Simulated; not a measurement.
# Nb_K (+1) in a 40-atom cell of KZnF3 (Pm-3m), part 2 of 2

How does the lattice of KZnF3 (Pm-3m) respond to Nb_K at charge +1, and which states lie at the filling edge? The model is a cell of 40 host atoms with 1 K taken out and 1 Nb put in.

Plane-wave PAW DFT, PBEsol; relaxation and single points of a defect supercell at fixed charge in a uniform background.

So far: Set-up; Relaxing the atoms, PBEsol.

### Step 2. Relaxing the atoms, PBEsol (continued)

Level of this step: plane-wave PAW DFT, PBEsol; relaxation of all atoms of a defect supercell at fixed charge in a uniform background.

The steps of the relaxation:

| step | energy less that of the first step (eV) | largest force component (eV/Å) |
| --- | --- | --- |
| 1 | 0.0000 | 0.5976 |
| 2 | -0.7342 | 0.3321 |
| 3 | -0.9148 | 0.3318 |
| 4 | -1.1804 | 0.3767 |
| 5 | -1.4668 | 0.3135 |
| 6 | -1.6425 | 0.2726 |
| 7 | -1.8162 | 0.1226 |
| 8 | -1.8722 | 0.0360 |
| 9 | -1.8687 | 0.0538 |
| 10 | -1.8746 | 0.0057 |

Relaxation step 9 was tried and not accepted.

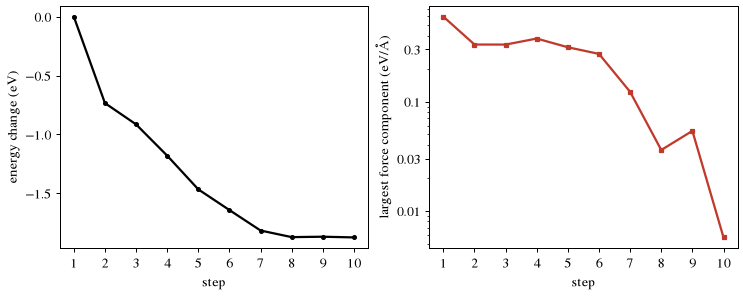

Energy and largest force along the relaxation.

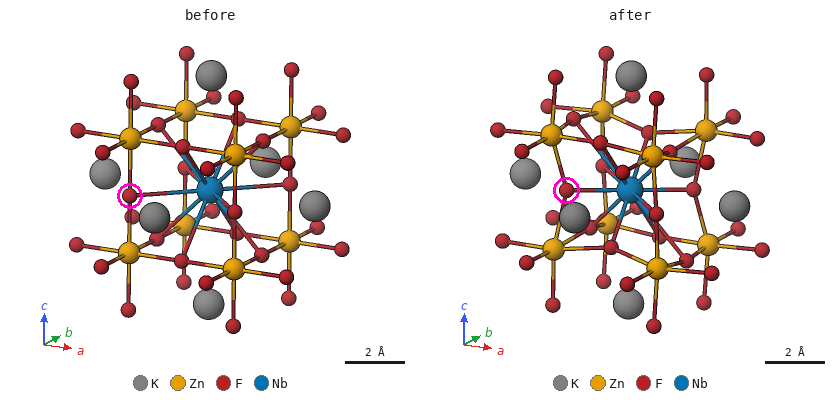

Before and after: the atoms that start within 5 Å of the centre. F10, which moves most, is ringed if it is among them.

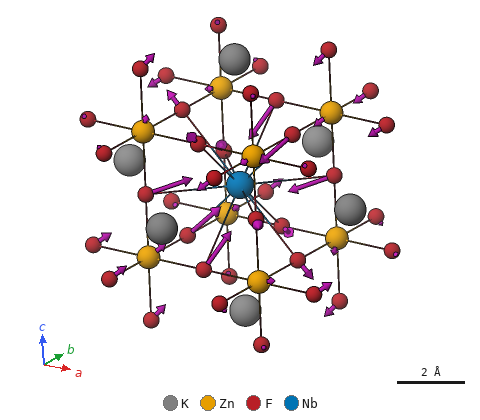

Displacements in the relaxation from the typed sites near the centre, exaggerated; the longest in the cell stands for 0.61 Å.

The atoms that moved most (Å, from the sites as typed, ahead of the random displacement):

| atom | dx | dy | dz | length |
| --- | --- | --- | --- | --- |
| F10 | 0.422 | 0.416 | 0.153 | 0.612 |
| F39 | -0.415 | -0.154 | -0.420 | 0.610 |
| F14 | 0.416 | 0.153 | 0.411 | 0.604 |
| F40 | -0.414 | -0.408 | -0.152 | 0.601 |
| F38 | -0.147 | -0.406 | -0.405 | 0.592 |
| F23 | 0.146 | 0.406 | 0.398 | 0.587 |
| F30 | 0.180 | -0.202 | 0.001 | 0.270 |
| F19 | -0.188 | -0.002 | 0.192 | 0.269 |

Final coordinates:

```xyz
40
Lattice="8.1038 0.0000 0.0000 0.0000 8.1038 0.0000 0.0000 0.0000 8.1038" Properties=species:S:1:pos:R:3 pbc="T T T"
K     0.0004    0.0008   -0.0013
Zn    2.1364    2.1337    2.1341
F     0.1534    2.1405    2.1487
F     2.1376    0.1504    2.1384
F     2.1316    2.1352    0.1503
K    -0.0019   -0.0028    4.0523
Zn    2.0475    2.0467    6.2058
F    -0.0006    1.9856    6.1126
F     1.9848   -0.0006    6.1185
F     2.4477    2.4410    4.2048
K    -0.0007    4.0508    0.0007
Zn    2.0489    6.2063    2.0479
F     0.0018    6.1175    1.9843
F     2.4419    4.2040    2.4374
F     1.9879    6.1184   -0.0006
K    -0.0001    4.0524    4.0522
Zn    1.9000    6.0520    6.0537
F    -0.1527    5.9610    5.9642
F     1.8383    4.0492    6.2706
F     1.8382    6.2690    4.0513
K     4.0511   -0.0010    0.0012
Zn    6.2047    2.0496    2.0514
F     4.1986    2.4311    2.4245
F     6.1223   -0.0005    1.9775
F     6.1223    1.9902    0.0002
K     4.0519   -0.0023    4.0532
Zn    6.0552    1.8957    6.0570
F     4.0517    1.8390    6.2677
F     5.9659   -0.1527    5.9749
F     6.2576    1.8229    4.0537
K     4.0496    4.0505    0.0012
Zn    6.0574    6.0559    1.8968
F     4.0531    6.2656    1.8429
F     6.2698    4.0528    1.8420
F     5.9642    5.9567   -0.1501
Nb    4.0532    4.0519    4.0497
Zn    5.9675    5.9673    5.9706
F     3.9055    5.6706    5.6731
F     5.6629    3.8971    5.6582
F     5.6640    5.6689    3.9000
```

The largest force component ends at 0.0057 eV/Å, within the tolerance of 0.02 eV/Å. The energy fell by 1.87 eV, counted from the randomly displaced start.

Neighbours of Nb36 at the end:

| atom | distance (Å) |
| --- | --- |
| F10 | 2.280 |
| F39 | 2.281 |
| F14 | 2.284 |
| F40 | 2.287 |
| F38 | 2.297 |
| F23 | 2.300 |
| F33 | 3.126 |
| F34 | 3.129 |
| F28 | 3.133 |
| F20 | 3.134 |
| F30 | 3.135 |
| F19 | 3.137 |

### Step 3. Levels and charges at this geometry

This run also reports how far each state near the gap is spread, and the spin density at the nuclei.

Contents of qp1_M1.point/input.yaml:

```yaml
crystal:
  checkpoint: "../qp1_M1.relax.run"
  host: checkpoint
total_charge: 1
basis:
  ecutwfc: 420
  xc_grid: 2
hamiltonian:
  xc: pbesol
kpoints:
  mp_grid: { grid: [1, 1, 1], shift: [0.25, 0.25, 0.25] }
magnetization:
  spin_polarized: true
  initial_magnetization: 1
  spin_locking: { lock_magnetization: hard }
scf:
  occupations: { method: fermi_dirac, width: 0.01 }
  max_iter: 80
output:
  forces: true
  eigenvalues: true
  charged_corrections:
    epsilon: 2.43
    static_epsilon: 9.94
    defect_position: [0.5, 0.5, 0.5]
  eigenstates: { localisation: true }
  populations: true
  efg: {}
checkpoint:
  read: "../qp1_M1.relax.run"
  write: "../qp1_M1.point.run"
  compress: false
  write_wavefunctions: false
  write_every: 100000
```

Run with:

```bash
> dft run input.yaml --threads 4 --pin off --max-ram 6594MiB --backend cpu --events-out ev --progress --plain --runs-dir out
```

Numbers of over 12 decimals in the logs are rounded to 6 here.

The program printed:

```text
[...]
crystal.checkpoint: the structure is that of <dir>, a `relax` run, at its step 10: its result, under pbesol at a charge of 1 e; 40 atoms read, 1 with a starting moment; crystal.structure_sha256 for this input is
Nb: output.efg is read without spin–orbit coupling, which moves field gradients at and beside such atoms by some per cent and up to a factor of two; PAW files take it under magnetization.noncollinear and magnetization.spin_orbit
[...]
Crystal: 40 atoms, lattice volume = 532.195 Å³
Basis set: ecut = 420 eV, 10395 PW (Γ), exchange–correlation on 120×120×120 points (8 copies of the dense FFT grid, shifted against one another)
Bands: 210, of which v1, the nominal top of the filled ones, is band 170 counted from 1 (169 counted from 0)
Symmetry: 1 space group operations
[...]
k-points: 1
[...]
Stability of the state it starts from, as read at its close in the collinear treatment: not read negative (Ritz values of 1 − χ₀K, real part plus size of imaginary part, from 0.12 to 0.16, by its mixing steps under no symmetry); [...]
Starting moments: Σ|m| = 1 μB on 1 of 40 sites; this step starts from the density that it was given
[...]
iter 1 solved again at ethr=1.00e-12 eV; its pass at ethr=3.10e-3 eV (dr2=2.84e-9 eV) is discarded
[...]
SCF iter   2: F=-60601.160848 eV  HF=-60601.160848 eV  |F-HF|=6.11e-10  |Δ(HF+E_count)|=  3.86e-10  Δρ=5.58e-7 (↑4.08e-7 ↓5.58e-7)  dr2=6.75e-10  dr2_m=9.16e-10  M=1.000 μB ∫|m|=1.962 μB  ethr=1.00e-12  ⟨swp⟩=2.0  Hψ=767  notcnv=0
SCF 1 converged in 2 iterations: F = -60601.160848 eV  dr2 = 6.75e-10
[...]
SCF converged after 2 iterations
Magnetization: 1.0000 μB (170.0000 up, 169.0000 down)
Absolute magnetization: 2.0171 μB (∫|ρ↑−ρ↓|, with the PAW one-centre terms)
[...]
Per-site moments (μB) at R_I (Å): [(-7.407799196758159e-5, 1.155260), (-0.000293362, 0.818019), (0.000584311, 0.818019), [... 37 left out ...]
Free energy (F): -60601.160848 eV
[...]
Internal energy: -60601.160848 eV  (E = F + TS)
E sigma→0 (E₀):  -60601.160848 eV
Fermi energy:    8.406442 (↑ 8.294172, ↓ 8.417251) eV
[...]
--- Forces (eV/Å), atoms counted from 1 ---
  atom   1  K      0.00149882    -0.00154511     0.00050520
  atom   2  Zn     0.00024513     0.00012807     0.00305215
  [... 7 atoms left out ...]
  atom  10  F     -0.00096699     0.00058987    -0.00461735
  [... 3 atoms left out ...]
  atom  14  F      0.00103597     0.00063996     0.00561235
  [... 8 atoms left out ...]
  atom  23  F      0.00024306     0.00082147     0.00440190
  [... 4 atoms left out ...]
  atom  28  F     -0.00161644     0.00001468     0.00393679
  [... 4 atoms left out ...]
  atom  33  F     -0.00190805     0.00103892    -0.00545856
  atom  34  F     -0.00150703    -0.00065013    -0.00571123
  [... 1 atom left out ...]
  atom  36  Nb     0.00272616     0.00196709     0.00180296
  [... 1 atom left out ...]
  atom  38  F     -0.00070858    -0.00126936    -0.00262683
  atom  39  F     -0.00164002     0.00073918    -0.00117662
  atom  40  F     -0.00424034    -0.00427516     0.00346278
  max |Σ_I F_I| component: 6.01e-6 eV/Å
--- PAW observables at the nuclei: V_zz in 10²¹ V/m², potentials from the cell's mean, atoms counted from 1 ---
  [... 18 lines on atoms farther from the defect left out ...]
  atom  10  F  V_zz =    -7.517108   η = 0.2122   by run symmetry: allowed
            electrostatic potential = -736.775870 V   contact ρ = 3109.938351 e/Å³   contact ρ_s (e/Å³): all electrons -0.024504, valence -0.026095
  [... 6 lines on atoms farther from the defect left out ...]
  atom  14  F  V_zz =    -7.513395   η = 0.2354   by run symmetry: allowed
[...]
atom  23  F  V_zz =    -7.671572   η = 0.3021   by run symmetry: allowed
[...]
atom  28  F  V_zz =   +10.621352   η = 0.0234   by run symmetry: allowed
[...]
atom  33  F  V_zz =   +10.621334   η = 0.0207   by run symmetry: allowed
[...]
atom  34  F  V_zz =   +10.647368   η = 0.0209   by run symmetry: allowed
[...]
atom  36  Nb V_zz =    +2.416457   η = 0.5746   by run symmetry: allowed
[...]
atom  38  F  V_zz =    -7.669706   η = 0.2896   by run symmetry: allowed
[...]
atom  39  F  V_zz =    -7.512663   η = 0.2191   by run symmetry: allowed
[...]
atom  40  F  V_zz =    -7.518429   η = 0.2408   by run symmetry: allowed
[...]
--- Charged-cell corrections in eV (Makov–Payne, q = +1.000 e, ε = 2.430 of the electrons, 9.940 with the ions) ---
[...]
E_corr1          = +1.037362  (monopole, q²α_M/2εL)
  F Makov-Payne    = n/a  (the rows are of the electrons' constant alone; dft place-levels tells what screens the charge)
[...]
--- Band table (eV) ---
[...]
--- Löwdin populations: 40 sites ---
  site symbol       q [e]    m [muB]
     0      K      8.1897    -0.0005
     1     Zn     10.4684    -0.0005
  [... 7 atoms left out ...]
     9      F      7.6081     0.0003
  [... 3 atoms left out ...]
    13      F      7.6093     0.0002
  [... 8 atoms left out ...]
    22      F      7.6130     0.0019
  [... 4 atoms left out ...]
    27      F      7.7042     0.0105
  [... 4 atoms left out ...]
    32      F      7.7040     0.0108
    33      F      7.7041    -0.0018
  [... 1 atom left out ...]
    35     Nb     11.9710     0.9905
  [... 1 atom left out ...]
    37      F      7.6124     0.0019
    38      F      7.6084     0.0003
    39      F      7.6099     0.0002
  spilling = 0.004634 (of n_electrons = 339.000000)
```

The job ended after 12 s (4 threads of Arm Neoverse V2, shared host; peak memory 1.4 GiB; 46 s of CPU time).

States next to the filling edge at the first k-point, on the run's own zero (eigenstates.tsv). The participation number counts the atoms that a state is spread over, of 40; bands count from 0.

| spin | band | energy (eV) | occupation | participation | largest share on | share |
| --- | --- | --- | --- | --- | --- | --- |
| down | 163 | 3.758 | 1.00 | 20.6 | Zn7 | 0.07 |
| down | 164 | 3.763 | 1.00 | 20.6 | Zn17 | 0.08 |
| down | 165 | 3.834 | 1.00 | 21.8 | Zn22 | 0.08 |
| down | 166 | 3.839 | 1.00 | 21.8 | Zn32 | 0.07 |
| down | 167 | 3.997 | 1.00 | 17.6 | Zn27 | 0.07 |
| down | 168 | 8.150 | 1.00 | 2.1 | Nb36 | 0.69 |
| down | 169 | 8.684 | 0.00 | 29.2 | Nb36 | 0.08 |
| down | 170 | 9.481 | 0.00 | 2.2 | Nb36 | 0.68 |
| down | 171 | 9.522 | 0.00 | 1.6 | Nb36 | 0.78 |
| down | 172 | 10.157 | 0.00 | 7.4 | Nb36 | 0.34 |
| down | 173 | 10.178 | 0.00 | 17.1 | Zn2 | 0.12 |
| up | 164 | 3.763 | 1.00 | 20.7 | Zn17 | 0.08 |
| up | 165 | 3.834 | 1.00 | 21.7 | Zn22 | 0.08 |
| up | 166 | 3.838 | 1.00 | 21.9 | Zn32 | 0.07 |
| up | 167 | 3.996 | 1.00 | 17.6 | Zn27 | 0.07 |
| up | 168 | 7.845 | 1.00 | 2.0 | Nb36 | 0.71 |
| up | 169 | 7.924 | 1.00 | 1.6 | Nb36 | 0.80 |
| up | 170 | 8.664 | 0.00 | 30.1 | Nb36 | 0.07 |
| up | 171 | 9.077 | 0.00 | 1.9 | Nb36 | 0.73 |
| up | 172 | 9.869 | 0.00 | 2.3 | Nb36 | 0.65 |
| up | 173 | 9.891 | 0.00 | 2.3 | Nb36 | 0.64 |
| up | 174 | 10.127 | 0.00 | 17.8 | Zn2 | 0.13 |

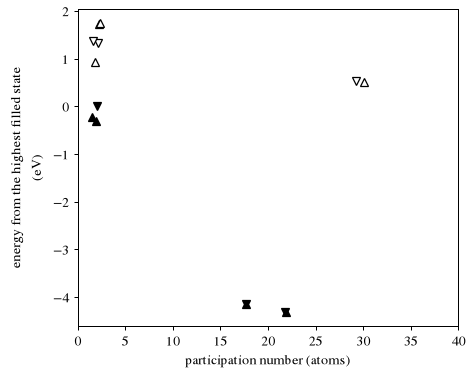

States next to the filling edge at the first k-point: energy against spread. Filled marks are occupied, open marks empty; triangles up and down are the spins.

Under PBEsol at one point at (¼, ¼, ¼), the highest filled state is spin down, spread over 2 of 40 atoms, and the lowest empty one, 0.51 eV above it, is spin up, spread over 30 of 40 atoms.

Löwdin populations of the atoms near the centre, and their excess over far atoms of the same element, which can also hold differences between inequivalent host sites (the log counts sites from 0):

| atom | distance from the centre (Å) | electrons | excess |
| --- | --- | --- | --- |
| Nb36 | 0.00 | 11.971 | - |
| F10 | 2.28 | 7.608 | -0.103 |
| F39 | 2.28 | 7.608 | -0.102 |
| F14 | 2.29 | 7.609 | -0.101 |
| F40 | 2.29 | 7.610 | -0.101 |
| F38 | 2.30 | 7.612 | -0.098 |
| F23 | 2.30 | 7.613 | -0.098 |
| F33 | 3.13 | 7.704 | -0.007 |

The largest moments in the atoms' spheres: Nb36 0.58, F33 0.01, F28 0.01, F38 0.00, F23 0.00, F34 0.00 μB.

Isotropic hyperfine couplings from the contact spin densities (Fermi contact term with core polarisation, no dipolar part), the largest:

| atom | isotope | distance from the centre (Å) | contact spin density (e/Å³) | A (MHz) |
| --- | --- | --- | --- | --- |
| F33 | 19F | 3.13 | 0.239 | 148.8 |
| F28 | 19F | 3.13 | 0.230 | 143.4 |
| Nb36 | 93Nb | 0.00 | -0.768 | -124.9 |
| F34 | 19F | 3.13 | -0.111 | -69.4 |
| F19 | 19F | 3.13 | -0.108 | -67.2 |
| F20 | 19F | 3.13 | -0.107 | -66.8 |
| F30 | 19F | 3.14 | -0.105 | -65.5 |
| F38 | 19F | 2.30 | -0.0533 | -33.3 |
| F23 | 19F | 2.30 | -0.0532 | -33.2 |
| F35 | 19F | 4.74 | -0.0281 | -17.5 |

### Step 4. Summary of results

| Item | Value |
| --- | --- |
| charge | +1 |
| total moment | 1.00 μB, locked in the input |
| energy over the lowest state of this charge, uncorrected | 0.57 eV |
| energy gained in the first finished relaxation of this state as set up | 1.87 eV, from the randomly displaced start |
| largest displacement from the ideal sites | 0.61 Å |
| neighbours of Nb36 | F 2.28, F 2.28, F 2.28, F 2.29, F 2.30, F 2.30 Å |
| move of Nb36 off its site | 0.00 Å |
| highest filled state at the first k-point | spin down, spread over 2 of 40 atoms |
| lowest empty state at the first k-point | 0.51 eV above it, spin up, spread over 30 of 40 atoms |
| largest contact hyperfine coupling | 149 MHz (19F, F33) |

In words: At charge +1 the cell relaxes by 1.87 eV from its start (a figure that depends in part on that start) in its first finished relaxation; after the last one (PBEsol) atoms stand up to 0.61 Å from the ideal sites; at the first k-point the highest filled state is spread over 2 of 40 atoms and the lowest empty one lies 0.51 eV above it. Another run of this charge, with another spin or start, lies 0.57 eV lower under PBEsol at one point at (¼, ¼, ¼), so this is not the ground state. The energy fell by 1.875 eV from the randomly displaced start; against the sites as typed, F10 ends farthest off, by 0.61 Å. Limits: one k-point off the zone centre stands for the whole zone; the images are only 8.1 Å apart; PBEsol makes the gap too small and tends to spread out bound carriers.

[Logs are printed without paths, hosts, clocks, repeated set-up lines and the standing remarks that a program may print on its own settings, such as how far it seeks lower states.]

[Hosts, paths, dates, database ids (printed as entryN), source tags and the programs' standing remarks are cut or masked in the printed files.]

[A defect's name tells the site on which it was built; relaxed atoms can leave that site.]

[For some hosts the program warned that the k-mesh of the response run may be too coarse for force constants and the static dielectric constant; such warnings are not shown here.]
